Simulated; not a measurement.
# Optical spectrum of TiBr (model structure), level by level, part 2 of 2

How far do the settings move the optical read-outs of TiBr (model structure)? The cell was made here by substitution or stacking, whether or not such a phase is known.

DFT, PBE, plane-wave PAW, default files, scalar-relativistic, independent-particle optical response without local fields.

So far. Step 4 (Spin-orbit coupling): The strongest peak stays at 10.4 eV, at 8.9 times the base run's time. Step 6 (Functional r2SCAN): Against step 3 (now r2SCAN, bands 63 and cutoff 500 eV), the peak absorbance goes from 23.4 % to 25.1 % and the strongest absorbance peak goes from 10.4 eV to 11.1 eV.

## (7) Functional LDA

Another local or semilocal functional on the same cell shows how much of the result is the choice of functional.

This step: DFT, LDA, plane-wave PAW, default files, scalar-relativistic, independent-particle optical response without local fields.

input.yaml

```yaml
crystal:
  lattice:
    - [3.3048834522, 2.9e-09, 0.0]
    - [-1.6524417286, 2.8621130247, 0.0]
    - [0.0, 0.0, 20.79]
  atoms:
    - { symbol: Br, position: [0.0, 0.0, 0.3607413016] }
    - { symbol: Br, position: [0.3333333333, 0.6666666667, 0.6392586984] }
    - { symbol: Ti, position: [0.0, 0.0, 0.5525860815] }
    - { symbol: Ti, position: [0.3333333333, 0.6666666667, 0.4474139185] }
kpoints:
  mp_grid: { grid: [12, 12, 1] }
scf:
  occupations: { method: fermi_dirac, width: 0.05 }
hamiltonian:
  xc: lda
  pseudopotentials: { kind: paw }
output:
  optics:
    e_range: [0, 12]
    de: 0.05
    sigma: 0.1
    drude_damping: 0.03
    nscf_kmesh: { grid: [21, 21, 1] }
    bands: { spectra_wanted_up_to: 12 }
```

On the command line:

```sh
$ dft run input.yaml --threads 4 --pin off --max-ram 8192MiB --backend cpu --events-out ev --progress --plain --runs-dir out
```

Numbers of over 12 decimals in the logs are rounded to 6 here.

The log of the run:

```text
[...]
Crystal: 4 atoms, lattice volume = 196.652 Å³
Basis set: ecut = 420 eV, 3885 PW (Γ)
Bands: 23, of which v1, the nominal top of the filled ones, is band 19 counted from 1 (18 counted from 0)
[...]
k-points: 19 of 144
[...]
SCF 1 converged in 10 iterations: F = -10291.328551 eV  dr2 = 3.95e-12
[...]
SCF converged after 10 iterations
Free energy (F): -10291.328551 eV
[...]
Fermi energy:    1.538576 eV
[...]
(head of the table of spectra)
# intraband_term = drude
# n_periodic_directions = 2
[...]
# eps1_interband_at_0_completed(xx yy zz) = 47.577499 47.577499 8.016191
# k_sum = mesh_cells
# eps2_relative_error = 0.0030
# drude_weight_relative_error = 0.0114
# eps1_interband_at_0_relative_error = 0.0078
# f_sum_interband_n_eff(xx yy zz) = 26.506435 26.506435 26.965477
# f_sum_interband_n_eff_momentum_only(xx yy zz) = 22.604552 22.604552 22.967048
# fermi_ev = 1.538043
# fermi_mp_grid = 21 21 1
# fermi_mp_shift = 0 0 0
# occupation_method = fermi_dirac
# smearing_width_ev = 5e-2
# drude_damping_ev = 3e-2
[...]
# drude_plasma_energy_ev(xx yy zz) = 1.099893 1.099893 0.000000
# f_sum_intraband_n_eff(xx yy zz) = 0.172538 0.172538 0.000000
# f_sum_n_eff(xx yy zz) = 26.678973 26.678973 26.965477 of n_electrons = 38.000000
```

Run time: 21 s. Hardware: 4 threads of Intel Xeon 6975P-C (Granite Rapids), shared host; peak memory 1.6 GiB; 83 s of CPU time.

Read-outs, printed or worked out from the files:

```
strongest absorbance peak : 10.07 eV
peak absorbance           : 22.17 %
spectra valid up to       : 18.24 eV
electrons in the f-sum    : 26.68
```

The absorbance of the free sheet has structure finer than the step of the table below, so its rows give means over 0.5 eV, whole bins alone (the curve runs from 0.3 to 12 eV). Peaks (eV: height): base run 1.35: 18.4, 3.25: 20.3, 4.15: 13.6, 7.10: 13.5, 8.85: 16.5, 10.40: 23.4, 11.75: 15.2; functional LDA 1.30: 18.5, 3.20: 20.1, 4.05: 14.0, 6.95: 13.1, 8.80: 16.2, 10.05: 22.1, 11.70: 14.8.

The runs together. Absorbance of the free sheet against photon energy; means over each step:

```
photon energy (eV)  base run (%)  functional LDA (%)
               1.0          8.76                9.21
               1.5          11.7                11.1
               2.0          5.24                5.50
               2.5          5.62                6.06
               3.0          13.4                15.6
               3.5          11.7                10.8
               4.0          11.7                11.6
               4.5          8.60                8.47
               5.0          7.76                8.25
               5.5          8.19                7.88
               6.0          8.02                8.86
               6.5          11.4                12.3
               7.0          12.6                12.1
               7.5          8.20                7.80
               8.0          8.03                8.77
               8.5          12.3                13.6
               9.0          14.5                13.8
               9.5          10.6                11.1
              10.0          18.9                20.3
              10.5          21.1                19.9
              11.0          19.3                18.7
              11.5          14.1                13.5
```

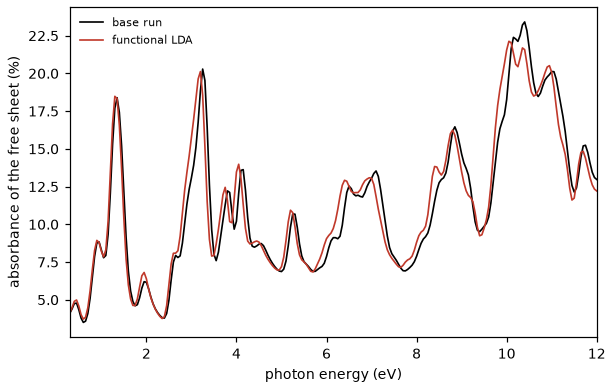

Absorbance of the free sheet against photon energy.

The strongest peak goes from 10.4 to 10.1 eV, at about the same cost.

## (8) Biaxial strain, x +4.0 %, y +4.0 %

Deforming the cell changes overlaps and with them gaps and oscillator strengths.

This step: DFT, PBE, plane-wave PAW, default files, scalar-relativistic, independent-particle optical response without local fields.

Edit input.yaml of step 7 so:

```diff
@@ -2,4 +2,4 @@
   lattice:
-    - [3.3048834522, 2.9e-09, 0.0]
-    - [-1.6524417286, 2.8621130247, 0.0]
+    - [3.4370787903, 3.0e-09, 0.0]
+    - [-1.7185393978, 2.9765975457, 0.0]
     - [0.0, 0.0, 20.79]
@@ -15,3 +15,3 @@
 hamiltonian:
-  xc: lda
+  xc: pbe
   pseudopotentials: { kind: paw }
```

The log of the run:

```text
[...]
Crystal: 4 atoms, lattice volume = 212.698 Å³
Basis set: ecut = 420 eV, 4113 PW (Γ)
Bands: 23, of which v1, the nominal top of the filled ones, is band 19 counted from 1 (18 counted from 0)
[...]
k-points: 19 of 144
[...]
SCF 1 converged in 10 iterations: F = -10568.518719 eV  dr2 = 3.56e-12
[...]
SCF converged after 10 iterations
Free energy (F): -10568.518719 eV
[...]
Fermi energy:    1.279561 eV
[...]
(head of the table of spectra)
# intraband_term = drude
# n_periodic_directions = 2
[...]
# eps1_interband_at_0_completed(xx yy zz) = 56.484709 56.484709 7.738389
# k_sum = mesh_cells
# eps2_relative_error = 0.0028
# drude_weight_relative_error = 0.0097
# eps1_interband_at_0_relative_error = 0.0054
# f_sum_interband_n_eff(xx yy zz) = 26.524834 26.524834 26.904671
# f_sum_interband_n_eff_momentum_only(xx yy zz) = 22.562112 22.562112 22.867264
# fermi_ev = 1.279551
# fermi_mp_grid = 21 21 1
# fermi_mp_shift = 0 0 0
# occupation_method = fermi_dirac
# smearing_width_ev = 5e-2
# drude_damping_ev = 3e-2
[...]
# drude_plasma_energy_ev(xx yy zz) = 0.930753 0.930753 0.000000
# f_sum_intraband_n_eff(xx yy zz) = 0.133635 0.133635 0.000000
# f_sum_n_eff(xx yy zz) = 26.658468 26.658468 26.904671 of n_electrons = 38.000000
```

Wall time 23 s (4 threads); peak memory 1.6 GiB.

Numbers from this step:

| Property | Result |
| --- | --- |
| strongest absorbance peak | 2.961 eV |
| peak absorbance | 20.52 % |
| bands summed | 66 |
| spectra valid up to | 18.51 eV |
| program's estimate of the k-sum error in Im epsilon | 0.28 % |
| electrons in the f-sum | 26.66 |

The atoms keep their fractional positions in the strained cell; they aren't relaxed.

The absorbance of the free sheet has structure finer than the step of the table below, so its rows give means over 1 eV, whole bins alone (the curve runs from 0.3 to 12 eV). Peaks (eV: height): base run 1.4: 18.4, 3.2: 20.3, 4.2: 13.6, 7.1: 13.5, 8.8: 16.5, 10.4: 23.4, 11.8: 15.2; biaxial strain, x +4.0 %, y +4.0 % 1.2: 14.5, 3.0: 20.4, 6.1: 12.8, 6.7: 13.3, 8.7: 13.2, 10.3: 20.3, 10.9: 18.2.

The runs together. Absorbance of the free sheet against photon energy; means over each step:

```
photon energy (eV)  base run (%)  biaxial strain, x +4.0 %, y +4.0 % (%)
                 1          9.49                                    9.47
                 2          5.38                                    4.53
                 3          12.1                                    11.6
                 4          10.3                                    8.46
                 5          8.28                                    8.41
                 6          8.45                                    9.81
                 7          11.6                                    8.81
                 8          8.61                                    9.44
                 9          13.1                                    11.4
                10          18.0                                    17.5
                11          18.1                                    15.5
```

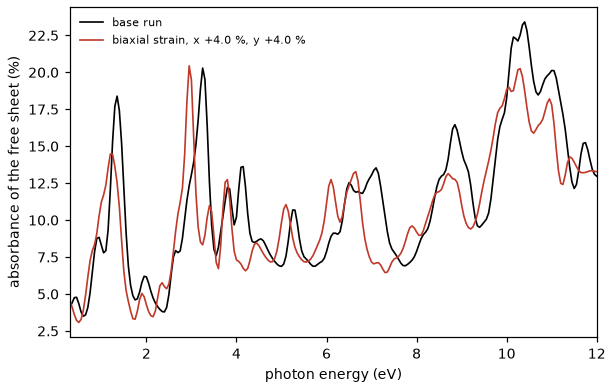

Absorbance of the free sheet against photon energy.

The strongest peak, at 10.4 eV before, now lies at 2.96 eV (another peak of like height takes the lead), at about the same cost.

## (9) Results

```yaml
strongest_absorbance_peak: 10.4 eV
peak_absorbance: 23.4 %
```

What this shows: In the base run the highest peak of the absorbance, the carriers’ rise at the lowest energies apart, is 23.4 % of normally incident light, at 10.39 eV (E ∥ x, up to 12 eV). The carriers' damping of 0.03 eV is typed, not computed; it shapes the response at the lowest energies. The run has no spin polarisation; magnetic order or correlation, untested here, could change the spectrum. In the base run the cell is 20.8 Å high, and the in-plane polarisability is (ε − 1) times that height over 4π; a run in another cell uses its own height. Bands touch or overlap by little at this level, so the carriers are few and their weight hangs on smearing, mesh and functional. The Fermi-Dirac width of 0.05 eV acts as an electron temperature of 580 K in the carriers' term.

[Logs are printed without paths, hosts, clocks, repeated set-up lines and the standing remarks that a program may print on its own settings, such as how far it seeks lower states.]

[Hosts, paths, dates, database ids (printed as entryN), source tags and the programs' standing remarks are cut or masked in the printed files.]
